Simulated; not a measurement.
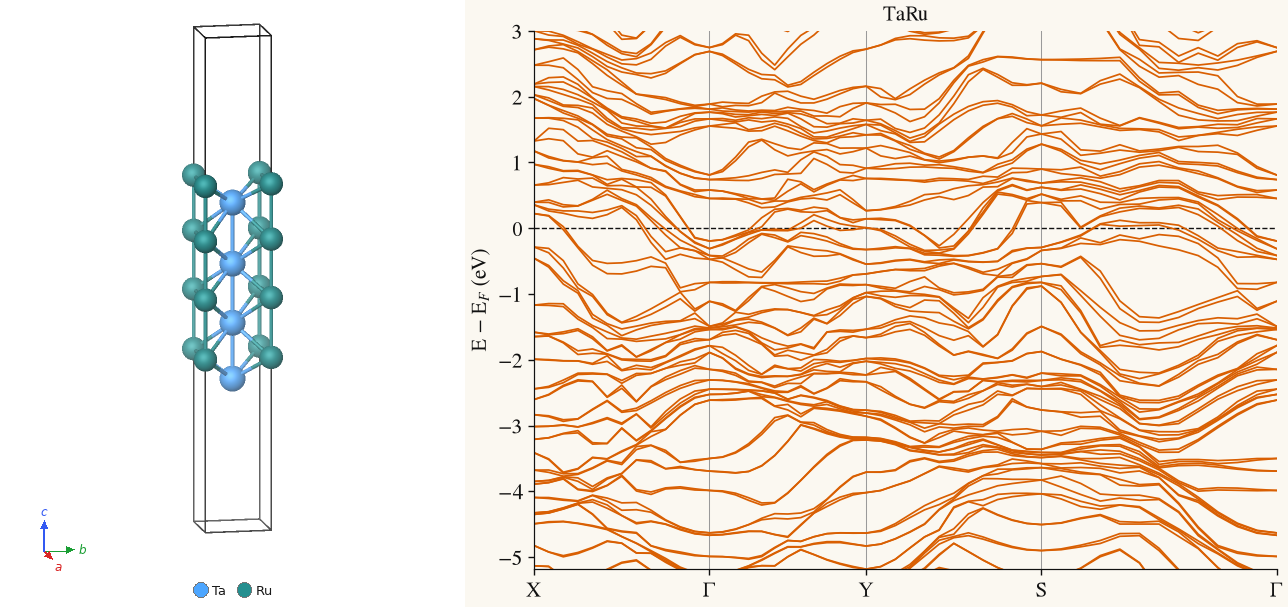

Band structure, beside the structure. Energies are counted from the Fermi level.

Input of the run:

```
crystal:
  lattice:
    - [3.0563393499, 0.0, 0.0]
    - [0.0, 3.4225962764, 0.0]
    - [0.0, 0.0, 25.6971877247]
  atoms:
    - { symbol: Ta, position: [0.5, 0.5, 0.2977011409] }
    - { symbol: Ru, position: [0.0, 0.0, 0.3494362875] }
    - { symbol: Ta, position: [0.5, 0.5, 0.4105087548] }
    - { symbol: Ru, position: [0.0, 0.0, 0.4702429935] }
    - { symbol: Ta, position: [0.5, 0.5, 0.5300053453] }
    - { symbol: Ru, position: [0.0, 0.0, 0.5885656587] }
    - { symbol: Ta, position: [0.5, 0.5, 0.6534202246] }
    - { symbol: Ru, position: [0.0, 0.0, 0.7001195946] }
basis:
  ecutwfc: 420
kpoints:
  mp_grid: { grid: [11, 10, 1] }
  band_path:
    path: [[0.5, 0, 0], [0, 0, 0], [0, 0.5, 0], [0.5, 0.5, 0], [0, 0, 0]]
    npoints: 12
hamiltonian:
  xc: pbe
scf:
  occupations: { method: gaussian, width: 0.1 }
  n_extra_bands: 44
output:
  forces: true
  eigenvalues: true
  populations: true
  fatbands: true
  write_density: true
  write_potential: true
  elf: true
  volumetric_format: npy
magnetization:
  noncollinear: true
  spin_orbit: true
efield:
  axis: 3
  dipole_correction: true
  ramp_width: 0.04
```

Run as:
```bash
dft run input.yaml --threads 2 --pin off --max-ram 5120MiB --backend cpu --events-out ev --progress --plain --runs-dir out
```

> Is there a gap at the Fermi level?

A metal: 10 spinor bands cross the Fermi level along this path (the two partners of a degenerate pair count as two).

> On which lines of the path do bands cross the Fermi level?

Bands cross the Fermi level on every line of the path.

> Which levels at Γ lie nearest to the Fermi level?

At Γ the nearest levels lie 0.19 eV below and 0.45 eV above the Fermi level.

The PBE single point with spin-orbit coupling behind this (8 atoms in its input) took 34 min (wall time) on 2 threads of Arm Neoverse N1, with a peak memory of 3.5 GiB. The host was shared with other jobs. The program was a development build.
